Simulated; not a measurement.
**CH$_{4}$OSSi: geometry relaxation**

System: CH$_{4}$OSSi.
Method: RKS PBE0-D4/def2-TZVP.

Figures and captions count atoms from 1; the log counts them from 0 in places.

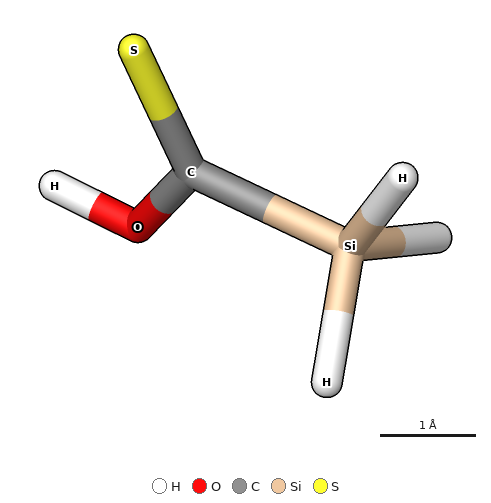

Fig. 1: The structure as given in the input (stick view, seen at a tilt).

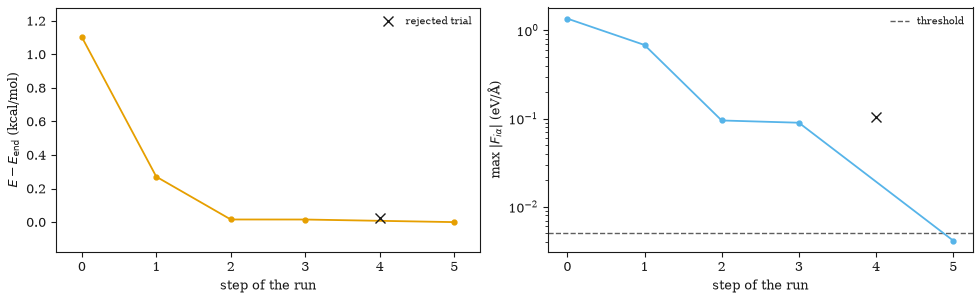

Fig. 2: Progress of the relaxation, step by step (the first geometry is step 0 here and step 1 in the log).

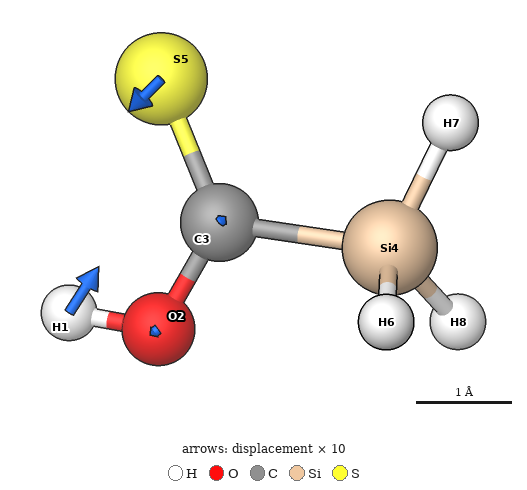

Fig. 3: The starting structure with the displacements as blue arrows, magnified 10 times (ball-and-stick view, seen at a tilt). The two geometries are laid on each other by the best rigid fit. The energy falls by 1.10 kcal/mol in 5 geometry steps. Largest force component: 1.4 eV/Å at the start, 0.0041 eV/Å at the end. The line search rejected the trial step at point 4 (counted from 0) and went back. H1 moves most after the best rigid fit: 0.060 Å. By element the largest moves are H 0.060 Å, S 0.052 Å, O 0.012 Å, C 0.010 Å, Si 0.005 Å. Distances before and after: H1–O2 1.003 → 0.973 Å, O2–C3 1.311 → 1.331 Å, C3–S5 1.644 → 1.624 Å. Among the angles that change: H1–O2–C3 111.2° → 107.8°, Si4–C3–S5 121.2° → 123.6°, O2–C3–S5 125.8° → 123.4°. (Atoms are counted from 1 in the order of the input.)

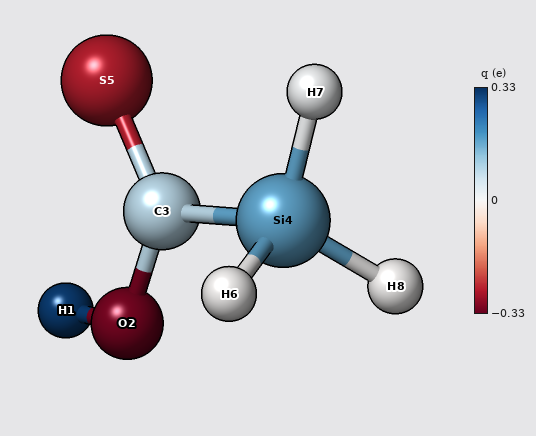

Fig. 4: Mulliken charges, as the colour of each atom (ball-and-stick view, seen at a tilt; atoms are numbered from 1 in the order of the input; Mulliken charges depend strongly on the basis). By element: H 0.00 to +0.31, O −0.31, C +0.09, Si +0.17 and S −0.26 e.

The input and output of the run follow.

### Input
```yaml
crystal:
  periodic: [false, false, false]
  atoms:
    - {symbol: H, position_ang: [-0.711296, -1.228843, -0.572471]}
    - {symbol: O, position_ang: [-0.869649, -0.487376, 0.084673]}
    - {symbol: C, position_ang: [0.193811, 0.268146, 0.212219]}
    - {symbol: Si, position_ang: [-0.050829, 1.697685, 1.446781]}
    - {symbol: S, position_ang: [1.620990, 0.060247, -0.576465]}
    - {symbol: H, position_ang: [-1.186001, 2.529708, 0.972238]}
    - {symbol: H, position_ang: [1.193213, 2.492512, 1.519834]}
    - {symbol: H, position_ang: [-0.389095, 1.114068, 2.769671]}
basis:
  gaussian: {orbitals: def2-TZVP}
hamiltonian: {xc: pbe0, dispersion: d4}
relax: {f_tol: 0.005, max_steps: 200}
```

Launch command:
```bash
dft run in.yaml --threads 8 --pin off --events-out ev --progress --plain --max-ram 19148MiB
```

### Log
```
Functional definition: PBE0
  name "PBE0"
  cite "Adamo & Barone, J. Chem. Phys. 110, 6158 (1999) doi:10.1063/1.478522"
  cite "Perdew, Burke & Ernzerhof, Phys. Rev. Lett. 77, 3865 (1996) doi:10.1103/PhysRevLett.77.3865"
  parent pbe
  parameter a = 0.25
  parameter kappa = 0.804
  parameter beta = 0.06672455060314922
  exchange = (1 - a)*pbe_x(kappa = kappa, mu = beta*pi^2/3) + a*exact_x
  correlation = pbe_c(beta = beta)
1046 factors; their error is unknown
mean field evaluation 1: about -21849.2587 eV, gradient 4.3e1 eV
mean field evaluation 2: about -21841.3590 eV, gradient 7.4e1 eV
mean field evaluation 4: about -21852.7958 eV, gradient 3.2e0 eV
mean field evaluation 8: about -21852.8827 eV, gradient 3.0e-1 eV
mean field -21852.88276795 eV, -803.0786293062 hartree, gradient 7.0e-5 eV, S^2 0.000000; 0 other end points of the search recorded, 0 dependent functions left out
the calculation of the forces begins
reference -21852.88279786 eV, -803.0786304056 hartree; 24, 24 occupied and 136, 136 virtual orbitals, 1046 factors
relax step   1: F+E_penalty+E_count = -21853.03373371 eV  Δ(F+E_penalty+E_count) = +0.000e0 eV  max|allowed force component| = 1.361e0 eV/Å  Δτ_max = 0.0000 Å  (27 SCF iters, accepted)
these checks for a lower state are left out or cut short: starts, cluster_reference, orbital_swaps, neighbouring_geometries, increment
1046 factors; their error is unknown
mean field evaluation 16: about -21852.8489 eV, gradient 2.2e0 eV
mean field -21852.91887226 eV, -803.0799561151 hartree, gradient 2.5e-5 eV, S^2 0.000000; 0 other end points of the search recorded, 0 dependent functions left out
the calculation of the forces begins
reference -21852.91890217 eV, -803.0799572144 hartree; 24, 24 occupied and 136, 136 virtual orbitals, 1046 factors
relax step   2: F+E_penalty+E_count = -21853.06982891 eV  Δ(F+E_penalty+E_count) = -3.610e-2 eV  max|allowed force component| = 6.840e-1 eV/Å  Δτ_max = 0.0283 Å  (34 SCF iters, accepted)
these checks for a lower state are left out or cut short: starts, cluster_reference, orbital_swaps, neighbouring_geometries, increment
1046 factors; their error is unknown
mean field -21852.92994003 eV, -803.0803628483 hartree, gradient 2.6e-5 eV, S^2 0.000000; 0 other end points of the search recorded, 0 dependent functions left out
the calculation of the forces begins
reference -21852.92996993 eV, -803.0803639471 hartree; 24, 24 occupied and 136, 136 virtual orbitals, 1046 factors
relax step   3: F+E_penalty+E_count = -21853.08088508 eV  Δ(F+E_penalty+E_count) = -1.106e-2 eV  max|allowed force component| = 9.539e-2 eV/Å  Δτ_max = 0.0245 Å  (33 SCF iters, accepted)
these checks for a lower state are left out or cut short: starts, cluster_reference, orbital_swaps, neighbouring_geometries, increment
1046 factors; their error is unknown
mean field evaluation 32: about -21852.9299 eV, gradient 3.1e-1 eV
mean field -21852.92995641 eV, -803.0803634501 hartree, gradient 2.5e-5 eV, S^2 0.000000; 0 other end points of the search recorded, 0 dependent functions left out
the calculation of the forces begins
reference -21852.92998631 eV, -803.0803645489 hartree; 24, 24 occupied and 136, 136 virtual orbitals, 1046 factors
relax step   4: F+E_penalty+E_count = -21853.08089346 eV  Δ(F+E_penalty+E_count) = -8.377e-6 eV  max|allowed force component| = 8.993e-2 eV/Å  Δτ_max = 0.0022 Å  (33 SCF iters, accepted)
these checks for a lower state are left out or cut short: starts, cluster_reference, orbital_swaps, neighbouring_geometries, increment
1046 factors; their error is unknown
mean field -21852.92967381 eV, -803.0803530649 hartree, gradient 2.6e-5 eV, S^2 0.000000; 0 other end points of the search recorded, 0 dependent functions left out
the calculation of the forces begins
reference -21852.92970371 eV, -803.0803541635 hartree; 24, 24 occupied and 136, 136 virtual orbitals, 1046 factors
relax step   5: F+E_penalty+E_count = -21853.08060406 eV  Δ(F+E_penalty+E_count) = +2.894e-4 eV  max|allowed force component| = 1.048e-1 eV/Å  Δτ_max = 0.0195 Å  (33 SCF iters, rejected (line search))
these checks for a lower state are left out or cut short: starts, cluster_reference, orbital_swaps, neighbouring_geometries, increment
1046 factors; their error is unknown
mean field -21852.93063979 eV, -803.0803885639 hartree, gradient 2.6e-5 eV, S^2 0.000000; 0 other end points of the search recorded, 0 dependent functions left out
the calculation of the forces begins
reference -21852.93066968 eV, -803.0803896624 hartree; 24, 24 occupied and 136, 136 virtual orbitals, 1046 factors
relax step   6: F+E_penalty+E_count = -21853.08156489 eV  Δ(F+E_penalty+E_count) = -6.714e-4 eV  max|allowed force component| = 4.148e-3 eV/Å  Δτ_max = 0.0082 Å  (32 SCF iters, accepted)
1046 factors; their error is unknown
mean field evaluation 64: about -21852.8684 eV, gradient 1.2e-1 eV
mean field -21852.93063979 eV, -803.0803885639 hartree, gradient 2.6e-5 eV, S^2 0.000000; 1 other end points of the search recorded, 0 dependent functions left out
the calculation of the forces begins
reference -21852.93066968 eV, -803.0803896624 hartree; 24, 24 occupied and 136, 136 virtual orbitals, 1046 factors
Total energy: -21853.08159479 eV, -803.0859360577 hartree
Atom 0 at    -0.663750    -1.193661    -0.563799 Å, force    -0.000188     0.000430    -0.000029 eV/Å
Atom 1 at    -0.876951    -0.494897     0.078971 Å, force    -0.000817    -0.002029    -0.001279 eV/Å
Atom 2 at     0.200253     0.275618     0.214952 Å, force    -0.001121     0.003573     0.004148 eV/Å
Atom 3 at    -0.054748     1.699886     1.449489 Å, force     0.001853    -0.002553    -0.003136 eV/Å
Atom 4 at     1.587530     0.022814    -0.589812 Å, force     0.001520    -0.001407    -0.002026 eV/Å
Atom 5 at    -1.190394     2.530919     0.975402 Å, force    -0.000543     0.000406     0.000214 eV/Å
Atom 6 at     1.190916     2.490714     1.519257 Å, force    -0.000190     0.001310     0.000948 eV/Å
Atom 7 at    -0.391711     1.114754     2.772020 Å, force    -0.000514     0.000270     0.001160 eV/Å
Dipole moment:    -0.259038    -0.046497     0.076611 e Å
```

### Trajectory as extended XYZ (Å, eV, eV/Å), 6 frames, from step=1 to step=6
```
8
Properties=species:S:1:pos:R:3:forces:R:3 step=1 energy=-21853.03373
H    -0.7113   -1.2288   -0.5725    0.0270   1.0447   0.8219
O    -0.8696   -0.4874    0.0847   -0.4311  -1.3613  -0.8985
C     0.1938    0.2681    0.2122    1.1302   0.4133  -0.1584
Si   -0.0508    1.6977    1.4468   -0.0043  -0.0031  -0.0128
S     1.6210    0.0602   -0.5765   -0.6913  -0.0766   0.2373
H    -1.1860    2.5297    0.9722   -0.0075   0.0037   0.0072
H     1.1932    2.4925    1.5198   -0.0160  -0.0228  -0.0079
H    -0.3891    1.1141    2.7697   -0.0070   0.0021   0.0111
8
Properties=species:S:1:pos:R:3:forces:R:3 step=2 energy=-21853.06983
H    -0.6899   -1.2114   -0.5664    0.0593   0.3809   0.2721
O    -0.8707   -0.4928    0.0787   -0.3524  -0.5937  -0.3047
C     0.1959    0.2694    0.2138    0.6840   0.2787  -0.0991
Si   -0.0525    1.6982    1.4476   -0.0227  -0.0165   0.0005
S     1.6058    0.0456   -0.5827   -0.3719  -0.0416   0.1368
H    -1.1884    2.5311    0.9758    0.0032  -0.0013  -0.0024
H     1.1931    2.4889    1.5179   -0.0015  -0.0060  -0.0042
H    -0.3921    1.1171    2.7718    0.0021  -0.0006   0.0009
8
Properties=species:S:1:pos:R:3:forces:R:3 step=3 energy=-21853.08088
H    -0.6690   -1.1990   -0.5639    0.0640  -0.0280  -0.0432
O    -0.8747   -0.4986    0.0770   -0.0954   0.0653   0.0541
C     0.1971    0.2781    0.2110    0.0616  -0.0397   0.0345
Si   -0.0545    1.6998    1.4498   -0.0274  -0.0033  -0.0233
S     1.5905    0.0289   -0.5848   -0.0103   0.0004  -0.0235
H    -1.1894    2.5328    0.9762    0.0014   0.0029   0.0089
H     1.1923    2.4882    1.5177    0.0043   0.0045   0.0023
H    -0.3912    1.1158    2.7735    0.0017  -0.0020  -0.0098
8
Properties=species:S:1:pos:R:3:forces:R:3 step=4 energy=-21853.08089
H    -0.6692   -1.1994   -0.5618    0.0662  -0.0444  -0.0638
O    -0.8753   -0.4970    0.0761   -0.0899   0.0787   0.0723
C     0.1977    0.2783    0.2102    0.0573  -0.0308   0.0359
Si   -0.0544    1.6999    1.4495   -0.0259  -0.0074  -0.0246
S     1.5912    0.0280   -0.5851   -0.0150  -0.0023  -0.0196
H    -1.1895    2.5326    0.9767   -0.0006   0.0039   0.0074
H     1.1918    2.4892    1.5185    0.0060   0.0040   0.0014
H    -0.3910    1.1144    2.7725    0.0020  -0.0016  -0.0090
8
Properties=species:S:1:pos:R:3:forces:R:3 step=5 energy=-21853.08060 accepted=F
H    -0.6659   -1.1904   -0.5716    0.0180  -0.0045  -0.0033
O    -0.8751   -0.4990    0.0799   -0.0029   0.0060   0.0551
C     0.2040    0.2679    0.2254   -0.0756   0.0484  -0.1048
Si   -0.0552    1.6998    1.4495    0.0106  -0.0266   0.0435
S     1.5853    0.0271   -0.5918    0.0443  -0.0206   0.0115
H    -1.1902    2.5321    0.9748    0.0068  -0.0167  -0.0128
H     1.1913    2.4895    1.5164    0.0005   0.0030   0.0030
H    -0.3931    1.1191    2.7739   -0.0017   0.0110   0.0078
8
Properties=species:S:1:pos:R:3:forces:R:3 step=6 energy=-21853.08157
H    -0.6637   -1.1937   -0.5638   -0.0002   0.0004   0.0000
O    -0.8770   -0.4949    0.0790   -0.0008  -0.0020  -0.0013
C     0.2003    0.2756    0.2150   -0.0011   0.0036   0.0041
Si   -0.0547    1.6999    1.4495    0.0019  -0.0026  -0.0031
S     1.5875    0.0228   -0.5898    0.0015  -0.0014  -0.0020
H    -1.1904    2.5309    0.9754   -0.0005   0.0004   0.0002
H     1.1909    2.4907    1.5193   -0.0002   0.0013   0.0009
H    -0.3917    1.1148    2.7720   -0.0005   0.0003   0.0012
```

### Results in brief

```tsv
quantity	value
outcome	converged
total energy	−21853.0816 eV
mean-field energy	−21852.9307 eV
dispersion energy	−0.1509 eV
SCF solution under orbital rotations	stable
largest force (length of the vector) at the end	0.006 eV/Å
dipole moment	1.32 D
hardware	8 threads of AMD EPYC, 31 GiB of memory available, shared host
wall time	9 s (CPU time 57 s)
peak memory	0.58 GiB
```
